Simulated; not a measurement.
**BeLi+ (singlet): one geometry, many settings at distance Li1–Be2 = 2.319 Å**

What do other methods and options give for BeLi+ (singlet) at this geometry, and how long do they take?

The runs use an electronic-structure code, Gaussian basis; the settings change from run to run.

30 further runs of the same task are left out: 3 for a known fault of the program, 23 that didn't finish, 4 set aside as unsound or not needed.

## Step 1: What is computed

The geometry derives from a PBE0/def2-TZVP stationary point (not a proven minimum). One bond is set to the value named and the two fragments are kept rigid.

2 atoms, charge 1, spin multiplicity 1.

Atoms are counted from 1 here; the program's logs count them from 0.

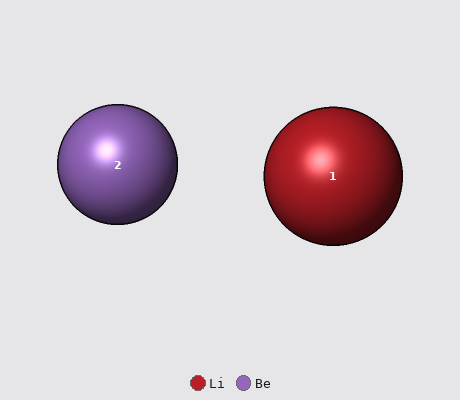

The structure; lithium red, beryllium purple; atoms are numbered from 1 in the order of the file.

## Step 2: CCSDT(Q) on UHF/STO-3G

The input, in.yaml:

```yaml
crystal:
  periodic: [false, false, false]
  atoms:
    - {symbol: Li, position_ang: [0.000000, 0.000000, 0.000000]}
    - {symbol: Be, position_ang: [0.000000, 0.000000, 2.319000]}
basis:
  gaussian: {orbitals: STO-3G}
total_charge: 1
magnetization: {spin_polarized: true, initial_magnetization: 0}
hamiltonian: {pseudopotentials: {relativity: none}}
correlation: {method: ccsdt_q, electrons: outside_noble_gas}
```

Run with:

```sh
$ dft run in.yaml --threads 1 --pin off --events-out ev --progress --plain --max-ram 2393MiB
```

Log (excerpt; [...] marks lines left out):

```text
Functional definition: HF
  name "HF"
  cite "Fock, Z. Phys. 61, 126 (1930) doi:10.1007/BF01340294"
  parent pbe
[...]
149 factors; integrals over basis functions are off by at most 6.2e-8 eV
[...]
mean field -586.02905410 eV, -21.5361705134 hartree, gradient 7.7e-6 eV, S^2 0.046813; 6 other end points of the search recorded, 0 dependent functions left out
determinant -586.02905410 eV, -21.5361705134 hartree, with singles and doubles -587.02808655 eV, -21.5728842789 hartree
determinant -586.02777932 eV, -21.5361236663 hartree, with singles and doubles -587.03534856 eV, -21.5731511527 hartree
determinant -586.02905410 eV, -21.5361705134 hartree, with singles and doubles -587.03290304 eV, -21.5730612816 hartree
determinant -586.02777932 eV, -21.5361236663 hartree, with singles and doubles -587.03291265 eV, -21.5730616346 hartree
2 core orbitals not correlated: weight in the atoms' cores, before any rotation towards them, 1.000 or more for the frozen orbitals, at most 0.000 for the correlated occupied ones
reference -586.02777932 eV, -21.5361236663 hartree; 1, 1 occupied and 7, 7 virtual orbitals, 149 factors
second order -0.52983523 eV of doubles, -0.00000000 eV of singles
cycle   1  -0.76747096 eV  change   -2.4e-1 eV  update   7.2e-2
[...]
cycle  12  -1.00512993 eV  change   -2.2e-8 eV  update   3.0e-8
perturbative correction 0.00000000 eV, 0.0000000000 hartree
Total energy: -587.03290926 eV, -21.5730615100 hartree
```

It took 0.81 s on 1 thread of Arm Neoverse N1, shared host.

From the report: ⟨S²⟩ of the determinant 0.000 (pure singlet: 0.00); correlation -1.0051 eV; T1 0.042; largest double amplitude 0.11.

## Step 3: CASCI(2,2)/def2-mTZVP

The input, in.yaml:

```yaml
crystal:
  periodic: [false, false, false]
  atoms:
    - {symbol: Li, position_ang: [0.000000, 0.000000, 0.000000]}
    - {symbol: Be, position_ang: [0.000000, 0.000000, 2.319000]}
basis:
  gaussian: {orbitals: def2-mTZVP}
total_charge: 1
correlation: {active_space: {window: {electrons: 2, orbitals: 2}, fixed_orbitals: true}}
```

Launched as before.

Log:

```text
Functional definition: HF
  name "HF"
  cite "Fock, Z. Phys. 61, 126 (1930) doi:10.1007/BF01340294"
  parent pbe
  exchange = exact_x
  correlation = 0
247 factors; integrals over basis functions are off by at most 1.7e-4 eV
mean field evaluation 1: about -593.8312 eV, gradient 3.0e0 eV
mean field evaluation 2: about -593.8315 eV, gradient 3.0e0 eV
mean field evaluation 4: about -593.9307 eV, gradient 8.2e-2 eV
mean field evaluation 8: about -593.9307 eV, gradient 7.2e-7 eV
mean field -593.93068722 eV, -21.8265501748 hartree, gradient 7.1e-7 eV, S^2 0.000000; 0 other end points of the search recorded, 0 dependent functions left out
reference -593.93068722 eV, -21.8265501748 hartree; 3, 3 occupied and 16, 16 virtual orbitals, 247 factors
state -594.01180175 eV, -21.8295310786 hartree
Total energy: -594.01180175 eV, -21.8295310786 hartree
```

It took 0.12 s on 1 thread of Arm Neoverse N1, shared host.

From the report: 4 determinants; active occupations 1.99, 0.01.

## Step 4: CISDT/def2-mTZVP

in.yaml: that of step 3 with these lines changed.

```diff
@@ -8,2 +8,2 @@
 total_charge: 1
-correlation: {active_space: {window: {electrons: 2, orbitals: 2}, fixed_orbitals: true}}
+correlation: {active_space: {ras: {orbitals: [2, 0, 16], electrons: 4, max_holes: 3, max_particles: 3}, fixed_orbitals: true}}
```

Same command.

Log:

```text
Functional definition: HF
  name "HF"
  cite "Fock, Z. Phys. 61, 126 (1930) doi:10.1007/BF01340294"
  parent pbe
  exchange = exact_x
  correlation = 0
247 factors; integrals over basis functions are off by at most 1.7e-4 eV
mean field evaluation 1: about -593.8312 eV, gradient 3.0e0 eV
mean field evaluation 2: about -593.8315 eV, gradient 3.0e0 eV
mean field evaluation 4: about -593.9307 eV, gradient 8.2e-2 eV
mean field evaluation 8: about -593.9307 eV, gradient 7.2e-7 eV
mean field -593.93068722 eV, -21.8265501748 hartree, gradient 7.1e-7 eV, S^2 0.000000; 0 other end points of the search recorded, 0 dependent functions left out
reference -593.93068722 eV, -21.8265501748 hartree; 3, 3 occupied and 16, 16 virtual orbitals, 247 factors
state -595.35023414 eV, -21.8787175616 hartree
Total energy: -595.35023414 eV, -21.8787175616 hartree
```

Run time: 0.78 s. Hardware: 1 thread of Arm Neoverse N1, shared host.

From the report: 3,375 determinants.

## Step 5: MRCISD+Q(2,4)/6-31G*

The input, in.yaml:

```yaml
crystal:
  periodic: [false, false, false]
  atoms:
    - {symbol: Li, position_ang: [0.000000, 0.000000, 0.000000]}
    - {symbol: Be, position_ang: [0.000000, 0.000000, 2.319000]}
basis:
  gaussian: {orbitals: "6-31G*", point_charges: [{charge: -0.50, position_ang: [2.836, 0.397, 0.390]}]}
total_charge: 1
hamiltonian: {pseudopotentials: {relativity: scalar}}
correlation: {method: fic_mrcisd_q, electrons: outside_noble_gas, active_space: {window: {electrons: 2, orbitals: 4}}}
```

Launched as before.

Log (excerpt; [...] marks lines left out):

```text
Functional definition: HF
  name "HF"
  cite "Fock, Z. Phys. 61, 126 (1930) doi:10.1007/BF01340294"
  parent pbe
[...]
280 factors; integrals over basis functions are off by at most 8.9e-4 eV
[...]
mean field -596.23342956 eV, -21.9111743949 hartree, gradient 9.5e-7 eV, S^2 0.000000; 0 other end points of the search recorded, 0 dependent functions left out; unrestricted orbitals would lower it
reference -596.23342956 eV, -21.9111743949 hartree; 3, 3 occupied and 27, 27 virtual orbitals, 280 factors
state -597.36149683 eV, -21.9526301025 hartree
contracted CI cycle   1: correlation 0.00000000 eV, 0.0000000000 hartree, residual 1.55e0 eV
contracted CI cycle   2: correlation -0.05246922 eV, -0.0019282085 hartree, residual 3.55e-1 eV
contracted CI cycle   3: correlation -0.05470606 eV, -0.0020104105 hartree, residual 6.66e-2 eV
contracted CI cycle   4: correlation -0.05485126 eV, -0.0020157468 hartree, residual 1.55e-2 eV
contracted CI cycle   5: correlation -0.05485786 eV, -0.0020159893 hartree, residual 3.61e-3 eV
contracted CI cycle   6: correlation -0.05485814 eV, -0.0020159995 hartree, residual 5.85e-4 eV
state -597.36149683 eV, -21.9526301025 hartree; corrected -597.41644696 eV, -21.9546494824 hartree
Total energy: -597.41644696 eV, -21.9546494824 hartree
Relativity: scalar
```

Run time: 0.39 s. Hardware: 1 thread of Arm Neoverse N1, shared host.

From the report: 16 determinants; active occupations 1.82, 0.07, 0.05, 0.05.

## Step 6: CCSDT(Q) on UHF/6-31G

The input, in.yaml:

```yaml
crystal:
  periodic: [false, false, false]
  atoms:
    - {symbol: Li, position_ang: [0.000000, 0.000000, 0.000000]}
    - {symbol: Be, position_ang: [0.000000, 0.000000, 2.319000]}
basis:
  gaussian: {orbitals: 6-31G}
total_charge: 1
magnetization: {spin_polarized: true, initial_magnetization: 0}
correlation: {method: ccsdt_q, electrons: all}
scf: {omitted_lower_state_checks: [cluster_reference]}
```

Launched as before.

Log (excerpt; [...] marks lines left out):

```text
Functional definition: HF
  name "HF"
  cite "Fock, Z. Phys. 61, 126 (1930) doi:10.1007/BF01340294"
  parent pbe
[...]
376 factors; integrals over basis functions are off by at most 1.2e-7 eV
[...]
mean field -593.80914140 eV, -21.8220834480 hartree, gradient 1.0e-7 eV, S^2 0.009087; 5 other end points of the search recorded, 0 dependent functions left out
reference -593.80914140 eV, -21.8220834480 hartree; 3, 3 occupied and 15, 15 virtual orbitals, 376 factors
second order -0.58501294 eV of doubles, -0.00000000 eV of singles
cycle   1  -0.82033505 eV  change   -2.4e-1 eV  update   7.2e-2
[...]
cycle  12  -1.06661845 eV  change    2.1e-7 eV  update   6.7e-7
perturbative correction -0.00004645 eV, -0.0000017068 hartree
Total energy: -594.87580629 eV, -21.8612826598 hartree
Checks for a lower state left out: cluster_reference
```

Run time: 1.7 s. Hardware: 1 thread of Arm Neoverse N1, shared host.

From the report: ⟨S²⟩ of the determinant 0.009 (pure singlet: 0.00); correlation -1.0667 eV; T1 0.027; largest double amplitude 0.11.

## Step 7: CCSDT/cc-pVDZ

The input, in.yaml:

```yaml
crystal:
  periodic: [false, false, false]
  atoms:
    - {symbol: Li, position_ang: [0.000000, 0.000000, 0.000000]}
    - {symbol: Be, position_ang: [0.000000, 0.000000, 2.319000]}
basis:
  gaussian: {orbitals: cc-pVDZ}
total_charge: 1
magnetization: {spin_polarized: false}
hamiltonian: {xc: {name: r2SCAN}, pseudopotentials: {relativity: none}}
correlation: {method: ccsdt, electrons: outside_noble_gas}
output: {forces: true}
```

Same command.

Log (excerpt; [...] marks lines left out):

```text
Functional definition: r2SCAN
  name "r2SCAN"
  cite "Furness, Kaplan, Ning, Perdew & Sun, J. Phys. Chem. Lett. 11, 8208 (2020) doi:10.1021/acs.jpclett.0c02405"
  cite "Furness, Kaplan, Ning, Perdew & Sun, J. Phys. Chem. Lett. 11, 9248 (2020) doi:10.1021/acs.jpclett.0c03077"
  parent r2scan
[...]
482 factors; integrals over basis functions are off by at most 1.6e-7 eV
[...]
mean field -597.20994606 eV, -21.9470607144 hartree, gradient 3.4e-6 eV, S^2 0.000000; 0 other end points of the search recorded, 0 dependent functions left out
2 core orbitals not correlated: weight in the atoms' cores, before any rotation towards them, 1.000 or more for the frozen orbitals, at most 0.000 for the correlated occupied ones
reference -593.91737830 eV, -21.8260610809 hartree; 1, 1 occupied and 25, 25 virtual orbitals, 482 factors
second order -0.68734652 eV of doubles, -0.00210638 eV of singles
cycle   1  -0.93261845 eV  change   -2.4e-1 eV  update   6.9e-2
[...]
cycle  12  -1.16362678 eV  change    1.4e-7 eV  update   1.3e-7
[...]
Total energy: -595.08100509 eV, -21.8688235765 hartree
Atom 0 at     0.000000     0.000000     0.000000 Å, force    -0.000000    -0.000000    -0.781735 eV/Å
Atom 1 at     0.000000     0.000000     2.319000 Å, force    -0.000000     0.000000     0.781735 eV/Å
Dipole moment:    -0.000000     0.000000    -0.620390 e Å
```

Wall time 3.5 s (1 thread of Arm Neoverse N1, shared host).

From the report: correlation -1.1636 eV; T1 0.017; largest double amplitude 0.11. The orbitals are Kohn-Sham ones, so correlation energy and T1 don't compare with those on Hartree-Fock orbitals.

## Step 8: BCCD(T) on UHF/x2c-TZVPPall

The input, in.yaml:

```yaml
crystal:
  periodic: [false, false, false]
  atoms:
    - {symbol: Li, position_ang: [0.000000, 0.000000, 0.000000]}
    - {symbol: Be, position_ang: [0.000000, 0.000000, 2.319000]}
basis:
  gaussian: {orbitals: x2c-TZVPPall}
total_charge: 1
magnetization: {spin_polarized: true, initial_magnetization: 0}
correlation: {method: bccd_t, electrons: all}
accuracy: high
output: {forces: true}
```

The command is unchanged.

Log (excerpt; [...] marks lines left out):

```text
Functional definition: HF
  name "HF"
  cite "Fock, Z. Phys. 61, 126 (1930) doi:10.1007/BF01340294"
  parent pbe
[...]
626 factors; integrals over basis functions are off by at most 2.9e-9 eV
[...]
mean field -594.03773651 eV, -21.8304841637 hartree, gradient 2.9e-8 eV, S^2 0.100505; 7 other end points of the search recorded, 0 dependent functions left out
determinant -594.03773651 eV, -21.8304841637 hartree, with singles and doubles -597.00000045 eV, -21.9393453552 hartree
determinant -590.68267019 eV, -21.7071877503 hartree, with singles and doubles -594.15264183 eV, -21.8347068562 hartree
reference -594.03773651 eV, -21.8304841637 hartree; 3, 3 occupied and 35, 35 virtual orbitals, 626 factors
second order -2.22197700 eV of doubles, -0.00000000 eV of singles
cycle   1  -2.96682821 eV  change   -8.9e-2 eV  update   2.4e-2
[...]
cycle  22  -2.95348905 eV  change   1.6e-10 eV  update  1.6e-10
perturbative correction -0.00959023 eV, -0.0003524345 hartree
[...]
Total energy: -597.00081579 eV, -21.9393753187 hartree
Relativity: scalar
Atom 0 at     0.000000     0.000000     0.000000 Å, force    -0.000000     0.000000    -0.734182 eV/Å
Atom 1 at     0.000000     0.000000     2.319000 Å, force     0.000000    -0.000000     0.734182 eV/Å
Dipole moment:    -0.000000     0.000000    -0.624595 e Å
```

It took 7.5 s on 1 thread of Arm Neoverse N1, shared host.

From the report: ⟨S²⟩ of the determinant 0.101 (pure singlet: 0.00); correlation -2.9631 eV; largest double amplitude 0.11.

## Step 9: CCSDT(Q)/B/pcseg-2

The input, in.yaml:

```yaml
crystal:
  periodic: [false, false, false]
  atoms:
    - {symbol: Li, position_ang: [0.000000, 0.000000, 0.000000]}
    - {symbol: Be, position_ang: [0.000000, 0.000000, 2.319000]}
basis:
  gaussian: {orbitals: pcseg-2}
total_charge: 1
magnetization: {spin_polarized: false}
hamiltonian: {xc: {name: PBE}}
correlation: {method: ccsdt_q_b, electrons: valence}
scf: {lower_state_search: light}
output: {forces: true}
```

Launched as before.

Log (excerpt; [...] marks lines left out):

```text
Functional definition: PBE
  name "PBE"
  cite "Perdew, Burke & Ernzerhof, Phys. Rev. Lett. 77, 3865 (1996) doi:10.1103/PhysRevLett.77.3865"
  parent pbe
[...]
524 factors; integrals over basis functions are off by at most 2.1e-7 eV
[...]
mean field -596.14860576 eV, -21.9080571777 hartree, gradient 4.6e-7 eV, S^2 0.000000; 0 other end points of the search recorded, 0 dependent functions left out
reference -593.80572589 eV, -21.8219579304 hartree; 3, 3 occupied and 27, 27 virtual orbitals, 524 factors
second order -0.98916687 eV of doubles, -0.04531801 eV of singles
cycle   1  -1.29095188 eV  change   -2.6e-1 eV  update   6.5e-2
[...]
cycle  11  -1.51368197 eV  change    4.3e-7 eV  update   4.8e-7
perturbative correction -0.00007339 eV, -0.0000026970 hartree
[...]
Total energy: -595.31948125 eV, -21.8775874137 hartree
Atom 0 at     0.000000     0.000000     0.000000 Å, force    -0.000000    -0.000000    -0.641486 eV/Å
Atom 1 at     0.000000     0.000000     2.319000 Å, force     0.000000     0.000000     0.641486 eV/Å
Dipole moment:     0.000000     0.000000    -0.621335 e Å
```

It took 13 s on 1 thread of Arm Neoverse N1, shared host.

From the report: correlation -1.5138 eV; T1 0.011; largest double amplitude 0.10. The orbitals are Kohn-Sham ones, so correlation energy and T1 don't compare with those on Hartree-Fock orbitals.

## Step 10: CCSDTQ on UHF/STO-3G

The input, in.yaml:

```yaml
crystal:
  periodic: [false, false, false]
  atoms:
    - {symbol: Li, position_ang: [0.000000, 0.000000, 0.000000]}
    - {symbol: Be, position_ang: [0.000000, 0.000000, 2.319000]}
basis:
  gaussian: {orbitals: STO-3G}
total_charge: 1
magnetization: {spin_polarized: true, initial_magnetization: 0}
correlation: {method: ccsdtq, electrons: all}
output: {forces: true}
```

Same command.

Log (excerpt; [...] marks lines left out):

```text
Functional definition: HF
  name "HF"
  cite "Fock, Z. Phys. 61, 126 (1930) doi:10.1007/BF01340294"
  parent pbe
[...]
149 factors; integrals over basis functions are off by at most 6.2e-8 eV
[...]
mean field -586.02905410 eV, -21.5361705134 hartree, gradient 7.7e-6 eV, S^2 0.046813; 6 other end points of the search recorded, 0 dependent functions left out
determinant -586.02905410 eV, -21.5361705134 hartree, with singles and doubles -587.05380769 eV, -21.5738295133 hartree
determinant -586.02777932 eV, -21.5361236663 hartree, with singles and doubles -587.05666763 eV, -21.5739346143 hartree
determinant -586.02905410 eV, -21.5361705134 hartree, with singles and doubles -587.05211047 eV, -21.5737671415 hartree
determinant -586.02777932 eV, -21.5361236663 hartree, with singles and doubles -587.05211929 eV, -21.5737674657 hartree
reference -586.02777932 eV, -21.5361236663 hartree; 3, 3 occupied and 7, 7 virtual orbitals, 149 factors
second order -0.55413743 eV of doubles, -0.00000000 eV of singles
cycle   1  -0.78938688 eV  change   -2.4e-1 eV  update   7.1e-2
[...]
cycle  11  -1.02527432 eV  change    4.1e-7 eV  update   3.2e-7
[...]
Total energy: -587.05305365 eV, -21.5738018026 hartree
Atom 0 at     0.000000     0.000000     0.000000 Å, force    -0.000000    -0.000000    -0.724564 eV/Å
Atom 1 at     0.000000     0.000000     2.319000 Å, force     0.000000     0.000000     0.724564 eV/Å
Dipole moment:    -0.000000     0.000000    -0.613822 e Å
```

It took 49 s on 1 thread of Arm Neoverse N1, shared host.

From the report: ⟨S²⟩ of the determinant 0.000 (pure singlet: 0.00); correlation -1.0253 eV; T1 0.024; largest double amplitude 0.11.

## Step 11: The runs in one table

| level | correlated | functions | energy (eV) | time |
| --- | --- | --- | --- | --- |
| CCSDT(Q) on UHF/STO-3G | outside noble gas | 10 | -587.0329 | 0.81 s |
| CASCI(2,2)/def2-mTZVP |  | 19 | -594.0118 | 0.12 s |
| CISDT/def2-mTZVP | valence | 19 | -595.3502 | 0.78 s |
| MRCISD+Q(2,4)/6-31G* (beside a point charge, relativity set) | outside noble gas | 30 | -597.4164 | 0.39 s |
| CCSDT(Q) on UHF/6-31G | all | 18 | -594.8758 | 1.7 s |
| CCSDT/cc-pVDZ (on r2SCAN orbitals) | outside noble gas | 28 | -595.0810 | 3.5 s |
| BCCD(T) on UHF/x2c-TZVPPall | all | 38 | -597.0008 | 7.5 s |
| CCSDT(Q)/B/pcseg-2 (on PBE orbitals) | valence | 30 | -595.3195 | 13 s |
| CCSDTQ on UHF/STO-3G | all | 10 | -587.0531 | 49 s |

## Step 12: Outcome

```
quantity                          value
    runs                              9
quickest  CASCI(2,2)/def2-mTZVP, 0.12 s
 slowest     CCSDTQ on UHF/STO-3G, 49 s
```

Total energies in different bases, with other cores or another treatment of relativity can't be set against each other. CCSDTQ on UHF/STO-3G took 409 times as long as CASCI(2,2)/def2-mTZVP; the jobs differ in more than the method.
